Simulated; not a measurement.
**MnAs: optical spectrum from first principles**

Aim: the dielectric function of MnAs, and the optical constants that follow from it. The cell comes from an older database entry, whose edges can differ from later determinations, mostly by under a per cent.

Method: DFT, PBE, plane-wave PAW, default files, scalar-relativistic, independent-particle optical response without local fields.

The database entry behind the starting cell differs from later determinations by our own check (0.1 to 0.3 % short, probably kX units), so it need not match the best structure at ambient conditions.

## (1) The structure

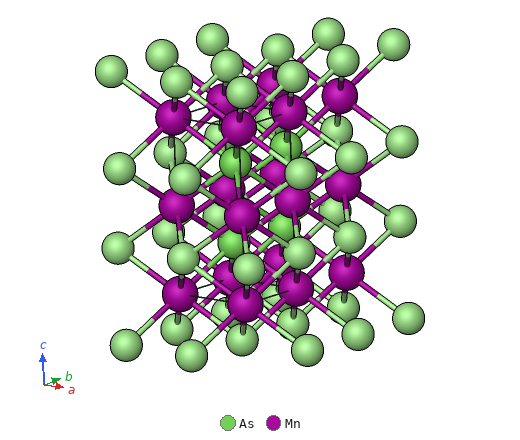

The starting structure, seen slightly off an axis (arsenic green, manganese purple). 1×2×1 cells are drawn. Some periodic images of atoms are drawn too.

As a file:

```cif
data_structure
_symmetry_space_group_name_H-M 'P6_3/mmc'
_symmetry_Int_Tables_number 194
_cell_length_a 3.7100
_cell_length_b 3.7100
_cell_length_c 5.6910
_cell_angle_alpha 90.000
_cell_angle_beta 90.000
_cell_angle_gamma 120.000
_cell_volume 67.84
loop_
_atom_site_label
_atom_site_type_symbol
_atom_site_symmetry_multiplicity
_atom_site_Wyckoff_symbol
_atom_site_fract_x
_atom_site_fract_y
_atom_site_fract_z
_atom_site_occupancy
As1 As 2 c 0.66667 0.33333 0.75000 1
Mn1 Mn 2 a 0.00000 0.00000 0.50000 1
```

## (2) Ground state and bands

First the ground state: is it a metal or has it a gap?

This step: DFT, PBE, plane-wave PAW, default files, scalar-relativistic, ground state.

The input, input.yaml:

```yaml
crystal:
  lattice:
    - [3.71, 0.0, 0.0]
    - [-1.855, 3.212954248, 0.0]
    - [0.0, 0.0, 5.691]
  atoms:
    - { symbol: As, position: [0.6666666667, 0.3333333333, 0.75] }
    - { symbol: As, position: [0.3333333333, 0.6666666667, 0.25] }
    - { symbol: Mn, position: [0.0, 0.0, 0.5], spin: 4.0 }
    - { symbol: Mn, position: [0.0, 0.0, 0.0], spin: 4.0 }
magnetization:
  spin_polarized: true
kpoints:
  mp_grid: { grid: [7, 7, 4] }
  band_path:
    path:
      - [[0.0, 0.0, 0.0], [0.5, 0.0, 0.0], [0.33333333, 0.33333333, 0.0], [0.0, 0.0, 0.0], [0.0, 0.0, 0.5], [0.5, 0.0, 0.5], [0.33333333, 0.33333333, 0.5], [0.0, 0.0, 0.5]]
      - [[0.5, 0.0, 0.5], [0.5, 0.0, 0.0]]
      - [[0.33333333, 0.33333333, 0.0], [0.33333333, 0.33333333, 0.5]]
    npoints: 6
scf:
  occupations: { method: fermi_dirac, width: 0.05 }
  n_extra_bands: 12
hamiltonian:
  xc: pbe
  pseudopotentials: { kind: paw }
output:
  forces: true
  stress: true
  populations: true
  write_bands: true
  write_density: true
  write_potential: true
  elf: true
  volumetric_format: npy
```

Run with:

```
> dft run input.yaml --threads 4 --pin off --max-ram 8192MiB --backend cpu --events-out ev --progress --plain --runs-dir out
```

Numbers of over 12 decimals in the logs are rounded to 6 here.

Log:

```text
scf.n_extra_bands = 12 over 30 filled bands (N_el = 60.0): the run solves 42 bands
Engine: dft, x86_64-unknown-linux-gnu
Pseudopotentials: kind: paw
Pseudopotential: As, paw, valence charge 15, recommended cutoff 420 eV (normal), As.paw
Pseudopotential: Mn, paw, valence charge 15, recommended cutoff 420 eV (normal), Mn.paw
Functional definition: PBE
  parameter kappa = 0.804
  parameter beta = 0.066725
  exchange = pbe_x(kappa = kappa, mu = beta*pi^2/3)
  correlation = pbe_c(beta = beta)
Crystal: 4 atoms, lattice volume = 67.837 Å³
Basis set: ecut = 420 eV, 1339 PW (Γ), exchange–correlation on 50×50×80 points (8 copies of the dense FFT grid, shifted against one another)
Bands: 42, of which v1, the nominal top of the filled ones, is band 30 counted from 1 (29 counted from 0)
Symmetry: 24 space group operations
Space group: P63/mmc (ITA 194), of the structure as read, at distance tolerance 4.1e-5 Å
Magnetic group: BNS 194.263 (UNI 1493), of the structure as read, at distance tolerance 4.1e-5 Å
k-points: 24 of 196
Non-local potential: As, projectors of the file, l = 0: 2, l = 1: 2, l = 2: 3, l = 3: 1
Non-local potential: Mn, projectors of the file, l = 0: 3, l = 1: 2, l = 2: 3, l = 3: 1
PAW form: soft (Blöchl's): semilocal exchange-correlation on the pseudo side does not see the compensation charge
PAW one-centre angular grid: As, 590 points (default); XC on 64 Gauss nodes
PAW one-centre angular grid: Mn, 590 points (default); XC on 64 Gauss nodes
Initial density: superposition of atomic densities (chi_scale 0.1, normalization cell)
Starting moments: Σ|m| = 8 μB on 2 of 4 sites
Initial wavefunctions: pseudopotential atomic-orbital guess
Functional: x = pbe(κ = 0.804, μ = 0.219515), c = pbe(β = 0.066725)
iter 1 solved again at ethr=8.40e-4 eV; its pass at ethr=3.10e-3 eV (dr2=5.04e-1 eV) is discarded
SCF iter   1: F=—  HF=-17509.953457 eV  |F-HF|=—  |Δ(HF+E_count)|=         —  Δρ=3.65e-2 (↑3.65e-2 ↓2.50e-2)  dr2=5.07e-1  dr2_m=4.68e-1  M=6.517 μB ∫|m|=7.122 μB  β_m=0.30  ethr=8.40e-4  ⟨swp⟩=1.5  Hψ=9172  notcnv=0
Mixer restart at iter 1: flushing history
preconditioner: auto → Kerker (q_TF=auto, 2.673 Å⁻¹)  [metal: Δε(μ)=0.059 eV  Ē_g=8.786 eV  σ=0.050 eV  W_gap=0.28  n_scr=22 (ndim 8)  ℏωp=22.1 eV  f_vac=0.000  D(μ)=1.79/eV (n_scr^D=8)]
spin=Collinear: Kerker preconditioning applied to the charge; magnetization (m = ρ↑ − ρ↓) channel mixes plain (no charge-response kernel on spin).
SCF iter   2: F=—  HF=-17509.949084 eV  |F-HF|=—  |Δ(HF+E_count)|=   4.37e-3  Δρ=2.17e-2 (↑1.71e-2 ↓2.17e-2)  dr2=2.36e-1  dr2_m=1.73e-1  M=6.521 μB ∫|m|=7.189 μB  β_m=0.48  ethr=8.40e-4  ⟨swp⟩=2.0  Hψ=2573  notcnv=0
SCF iter   3: F=—  HF=-17510.428637 eV  |F-HF|=—  |Δ(HF+E_count)|=         —  Δρ=1.79e-2 (↑7.30e-3 ↓1.79e-2)  dr2=3.31e-1  dr2_m=6.17e-2  M=6.368 μB ∫|m|=7.128 μB  β_m=0.48  ethr=3.94e-4  ⟨swp⟩=2.1  Hψ=2854  notcnv=0  defer=4
Mixer restart at iter 3: flushing history
SCF iter   4: F=—  HF=-17510.710946 eV  |F-HF|=—  |Δ(HF+E_count)|=   2.82e-1  Δρ=1.15e-2 (↑5.98e-3 ↓1.15e-2)  dr2=1.58e-1  dr2_m=3.20e-2  M=6.336 μB ∫|m|=7.086 μB  β_m=0.74  ethr=3.94e-4  ⟨swp⟩=2.0  Hψ=2894  notcnv=0  defer=120
SCF iter   5: F=—  HF=-17510.804170 eV  |F-HF|=—  |Δ(HF+E_count)|=   9.32e-2  Δρ=3.15e-3 (↑3.15e-3 ↓1.87e-3)  dr2=2.77e-2  dr2_m=5.15e-4  M=6.307 μB ∫|m|=7.053 μB  β_m=0.69  ethr=2.63e-4  ⟨swp⟩=2.1  Hψ=2952  notcnv=0  defer=135
SCF iter   6: F=—  HF=-17510.790489 eV  |F-HF|=—  |Δ(HF+E_count)|=   1.37e-2  Δρ=2.48e-3 (↑2.48e-3 ↓2.45e-3)  dr2=1.06e-2  dr2_m=1.35e-4  M=6.300 μB ∫|m|=7.034 μB  β_m=0.85  ethr=4.62e-5  ⟨swp⟩=2.5  Hψ=3600  notcnv=0  defer=137
SCF iter   7: F=—  HF=-17510.801348 eV  |F-HF|=—  |Δ(HF+E_count)|=   1.09e-2  Δρ=1.61e-3 (↑9.99e-4 ↓1.61e-3)  dr2=3.52e-3  dr2_m=1.68e-4  M=6.318 μB ∫|m|=7.057 μB  β_m=0.92  ethr=1.77e-5  ⟨swp⟩=2.0  Hψ=2770  notcnv=0  defer=155
SCF iter   8: F=—  HF=-17510.803108 eV  |F-HF|=—  |Δ(HF+E_count)|=   1.76e-3  Δρ=6.83e-4 (↑6.83e-4 ↓3.51e-4)  dr2=8.15e-4  dr2_m=2.29e-5  M=6.328 μB ∫|m|=7.073 μB  β_m=0.96  ethr=5.86e-6  ⟨swp⟩=2.0  Hψ=3778  notcnv=0  defer=152
SCF iter   9: F=—  HF=-17510.803061 eV  |F-HF|=—  |Δ(HF+E_count)|=   4.74e-5  Δρ=2.89e-4 (↑2.89e-4 ↓1.40e-4)  dr2=1.41e-4  dr2_m=4.77e-6  M=6.328 μB ∫|m|=7.073 μB  β_m=0.81  ethr=1.36e-6  ⟨swp⟩=2.0  Hψ=2558  notcnv=0  defer=156
SCF iter  10: F=—  HF=-17510.803030 eV  |F-HF|=—  |Δ(HF+E_count)|=   3.06e-5  Δρ=4.41e-5 (↑4.41e-5 ↓3.58e-5)  dr2=3.95e-6  dr2_m=2.15e-7  M=6.327 μB ∫|m|=7.071 μB  β_m=0.90  ethr=2.36e-7  ⟨swp⟩=2.0  Hψ=3082  notcnv=0  defer=156
SCF iter  11: F=—  HF=-17510.803034 eV  |F-HF|=—  |Δ(HF+E_count)|=   3.57e-6  Δρ=3.31e-5 (↑2.19e-5 ↓3.31e-5)  dr2=2.48e-6  dr2_m=2.61e-8  M=6.327 μB ∫|m|=7.071 μB  β_m=0.95  ethr=6.59e-9  ⟨swp⟩=2.0  Hψ=2594  notcnv=0  defer=156
SCF iter  12: F=—  HF=-17510.803034 eV  |F-HF|=—  |Δ(HF+E_count)|=   2.34e-7  Δρ=3.44e-6 (↑3.44e-6 ↓3.19e-6)  dr2=2.48e-8  dr2_m=1.65e-9  M=6.327 μB ∫|m|=7.071 μB  β_m=0.98  ethr=4.13e-9  ⟨swp⟩=2.0  Hψ=2466  notcnv=0  defer=156
SCF iter  13: F=—  HF=-17510.803034 eV  |F-HF|=—  |Δ(HF+E_count)|=   2.44e-8  Δρ=4.42e-6 (↑4.12e-6 ↓4.42e-6)  dr2=4.96e-8  dr2_m=1.00e-10  M=6.327 μB ∫|m|=7.071 μB  β_m=0.98  ethr=4.14e-11  ⟨swp⟩=2.0  Hψ=3313  notcnv=0  defer=156
SCF iter  14: F=-17510.803034 eV  HF=-17510.803034 eV  |F-HF|=3.65e-9  |Δ(HF+E_count)|=   1.04e-9  Δρ=1.37e-6 (↑9.72e-7 ↓1.37e-6)  dr2=4.30e-9  dr2_m=3.50e-11  M=6.327 μB ∫|m|=7.071 μB  ethr=4.14e-11  ⟨swp⟩=9.3  Hψ=11371  notcnv=0
SCF 1 converged in 14 iterations: F = -17510.803034 eV  dr2 = 4.30e-9
  greatest PAW one-centre occupation: 1.002 electrons in one spin orbital (limit 2), on the Mn atom at site 2 (counted from 0), in its partial waves of l = 1
NSCF: frozen V_eff on 57 k-points
SCF converged after 14 iterations
Magnetization: 6.3269 μB (33.1635 up, 26.8365 down)
Absolute magnetization: 7.0688 μB (∫|ρ↑−ρ↓|, with the PAW one-centre terms)
Spin contamination: 0.2522 ħ² per cell (⟨S²⟩ above its minimum at these occupations)
Per-site moments (μB) at R_I (Å): [(-0.121621, 1.060715), (-0.121621, 1.060715), (3.173213, 1.060715), (3.173213, 1.060715)]
Free energy (F): -17510.803034 eV
Harris-Foulkes:  -17510.803034 eV  (|F-HF|=3.65e-9)
Internal energy: -17510.784562 eV  (E = F + TS)
E sigma→0 (E₀):  -17510.793798 eV
Entropy (-TS):   -0.018473 eV (-4.618 meV/atom)
Fermi energy:    13.289940 eV
--- Per-component energies (eV) ---
  E_band       = -915.333862
  E_kinetic    = 812.893471
  E_local      = -7130.221562  (includes V_loc(G=0)·N_el)
  E_nonlocal   = -847.629578
  E_hartree    = 3421.110622
  E_xc         = -384.110674
  E_vxc        = -447.394015  (∫ρ·V_xc dr)
  E_paw        = -6278.069972  (= ΣΔE_a)
  E_vpaw       = -145.207613  (= ΣTr[D̂ρ^β])
  E_aug_tail   = -0.000006  (compensation charges beyond the density's cutoff)
  E_ewald      = -7104.756863
  E_smearing   = -0.018473  (= −TS)
  E_closure    = -0.000000  (closes the sum)
  Σ components = -17510.803034   (vs F -17510.803034, Δ=0.00e0)
--- Forces (eV/Å), atoms counted from 1 ---
  atom   1  As     0.00000000     0.00000000     0.00000000
  atom   2  As     0.00000000    -0.00000000    -0.00000000
  atom   3  Mn     0.00000000    -0.00000000     0.00000000
  atom   4  Mn     0.00000000     0.00000000     0.00000000
  max |Σ_I F_I| component: 2.63e-31 eV/Å
--- Stress (GPa, compression-positive) ---
       -2.396075       0.000000       0.000000
       -0.000000      -2.396075      -0.000000
        0.000000      -0.000000      -4.890235
  P = ⅓ Tr σ = -3.2275 GPa (-32.275 kbar)
--- Band table (eV; the first three rows and the last of 48) ---
  k-point 0 ↑: bands = [... 26 lower, 10.5617, 10.5617, 11.4399, 11.4399, 12.7955, 13.8414, 13.8414, 14.7730, ... 8 higher]
  k-point 1 ↑: bands = [... 26 lower, 10.4458, 10.4458, 11.1383, 11.1383, 12.4867, 13.4767, 14.3879, 14.3879, ... 8 higher]
  k-point 2 ↑: bands = [... 26 lower, 10.7315, 10.7315, 10.7315, 10.7315, 12.2386, 12.2386, 15.3144, 15.3144, ... 8 higher]
  k-point 23 ↓: bands = [... 26 lower, 13.6248, 13.6248, 14.0438, 14.0438, 14.3542, 14.3542, 14.8869, 14.8869, ... 8 higher]
--- Löwdin populations: 4 sites ---
  site symbol       q [e]    m [muB]
     0     As     15.5628    -0.2108
     1     As     15.5628    -0.2108
     2     Mn     14.2883     3.3689
     3     Mn     14.2883     3.3689
  spilling = 0.004963 (of n_electrons = 60.000000)
```

Wall time 13 s (4 threads of Intel Xeon at 2.50GHz (Skylake/Cascade Lake), shared host); peak memory 0.51 GiB; 41 s of CPU time.

Read-outs, printed or worked out from the files:

| Item | Value |
| --- | --- |
| free energy | -17510.8030 eV |
| Fermi energy | 13.29 eV |
| magnetization | 6.327 μB |
| absolute magnetization | 7.069 μB |
| site moments | -0.1216, -0.1216, 3.173, 3.173 μB |
| electrons | 60 |
| symmetry operations | 24 |
| pressure | -3.227 GPa |
| volume | 67.84 Å³ |
| gap on the path | 0 eV |

There are states at the Fermi level within the smearing, so the occupations stay smeared and the carriers get a Drude term. The cell is left with a pressure of -3.2 GPa, as it stands unrelaxed at this level.

Both spins together. The electronic bands at the labelled points (eV, zero at the Fermi level; # counts the bands kept):

| point | #21 | #22 | #23 | #24 | #25 | #26 | #27 | #28 |
| --- | --- | --- | --- | --- | --- | --- | --- | --- |
| Γ | -0.11 | 0.02 | 0.02 | 0.51 | 0.51 | 0.55 | 0.55 | 1.30 |
| M | -2.05 | -1.90 | -1.64 | -1.30 | -0.56 | 0.68 | 0.76 | 0.80 |
| K | -2.05 | -1.68 | -0.46 | -0.46 | -0.02 | 0.26 | 0.26 | 0.70 |
| Γ | -0.11 | 0.02 | 0.02 | 0.51 | 0.51 | 0.55 | 0.55 | 1.30 |
| A | -1.05 | -1.05 | 0.43 | 0.43 | 0.43 | 0.43 | 0.75 | 0.75 |
| L | -1.94 | -1.94 | -0.06 | -0.06 | 0.47 | 0.47 | 0.97 | 0.97 |
| H | -1.54 | -1.54 | -1.50 | -1.50 | 0.49 | 0.49 | 0.58 | 0.58 |
| A | -1.05 | -1.05 | 0.43 | 0.43 | 0.43 | 0.43 | 0.75 | 0.75 |
| jump to L | -1.94 | -1.94 | -0.06 | -0.06 | 0.47 | 0.47 | 0.97 | 0.97 |
| M | -2.05 | -1.90 | -1.64 | -1.30 | -0.56 | 0.68 | 0.76 | 0.80 |
| jump to K | -2.05 | -1.68 | -0.46 | -0.46 | -0.02 | 0.26 | 0.26 | 0.70 |
| H | -1.54 | -1.54 | -1.50 | -1.50 | 0.49 | 0.49 | 0.58 | 0.58 |

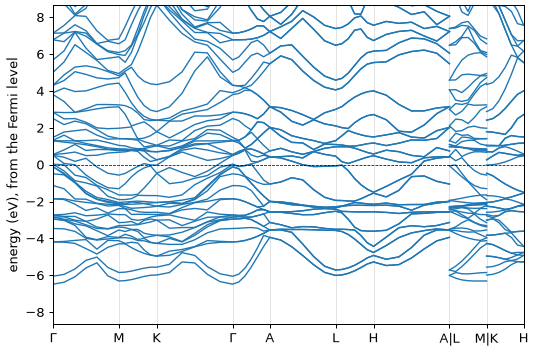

Electronic bands along the path.

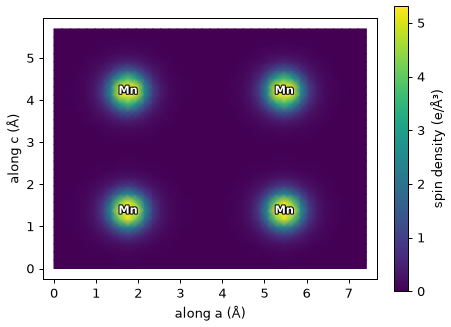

Spin density in the ac plane at fractional y = 0.000, with atoms of Mn within 0.2 Å of it. The map starts off the cell's origin, so that atoms lie inside it.

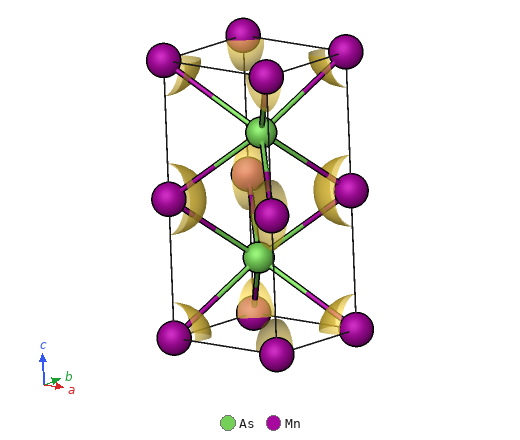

Surface of spin density = 0.41 e/Å³, which holds about 70 % of the integral of its size. Bonds to atoms that aren't drawn are left out.

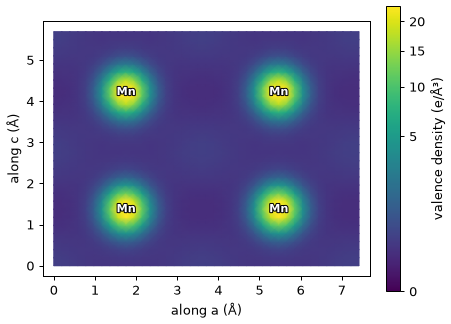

Valence density in the ac plane at fractional y = 0.000, with atoms of Mn within 0.2 Å of it. It is the smooth field of the valence electrons, not physical close to the nuclei. The map starts off the cell's origin, so that atoms lie inside it. The colour scale is stretched toward low values.

[end of part 1 of 2]

[Logs are printed without paths, hosts, clocks, repeated set-up lines and the standing remarks that a program may print on its own settings, such as how far it seeks lower states.]

[Hosts, paths, dates, database ids (printed as entryN), source tags and the programs' standing remarks are cut or masked in the printed files.]
